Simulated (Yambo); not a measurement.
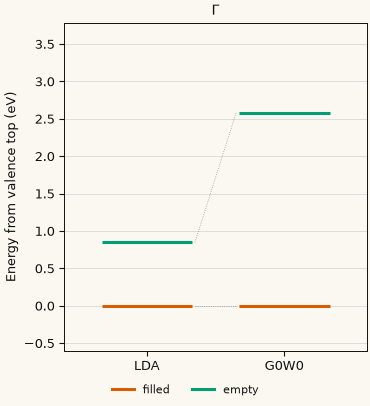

Levels at Γ in LDA and in G0W0, each set counted from its own valence top. Only the states that were corrected are drawn, so degenerate partners can be missing.

System: a single layer of P, 4 atoms in the cell; a = 3.28 Å, b = 34.86 Å, c = 4.63 Å, α = 90.00°, β = 90.00°, γ = 90.00°. Starting point: LDA, PseudoDojo 0.4.1 SR LDA standard, no spin polarisation, no spin-orbit coupling, 4×1×4 k mesh, 653 eV cutoff, fixed occupations (Yambo). Many-body step: G0W0 with frequency dependence of W plasmon pole, bands in the response 50, bands in the self-energy 50, cutoff of the response matrix 8 Ry and cutoff of exchange and Vxc 48 Ry.

What does G0W0 do to the gap?

Over the k points that were corrected, the smallest gap goes from 0.85 eV in LDA (direct at Γ) to 2.58 eV in G0W0 (direct at Γ), a change of +1.73 eV (+204 %).

What are the quasiparticle weights at the band edges?

The quasiparticle weight (renormalisation factor) lies between 0.78 and 0.79 for the top filled and first empty levels.

```csv
k point,LDA direct gap (eV),G0W0 direct gap (eV)
Γ,0.85,2.58
```

The k mesh is coarse (spacing up to 0.48 Å⁻¹), so the values aren't converged. The screening block or the number of bands is too small for a converged GW gap. Bands, cutoffs and mesh are finite, so these values aren't at the basis limit.

The Yambo run behind this (4 atoms in its input) took 22 min on one thread of Intel Xeon at 2.5 GHz (Skylake/Cascade Lake). The host was shared with other jobs, which can slow a run. The ground-state run before it isn't counted.
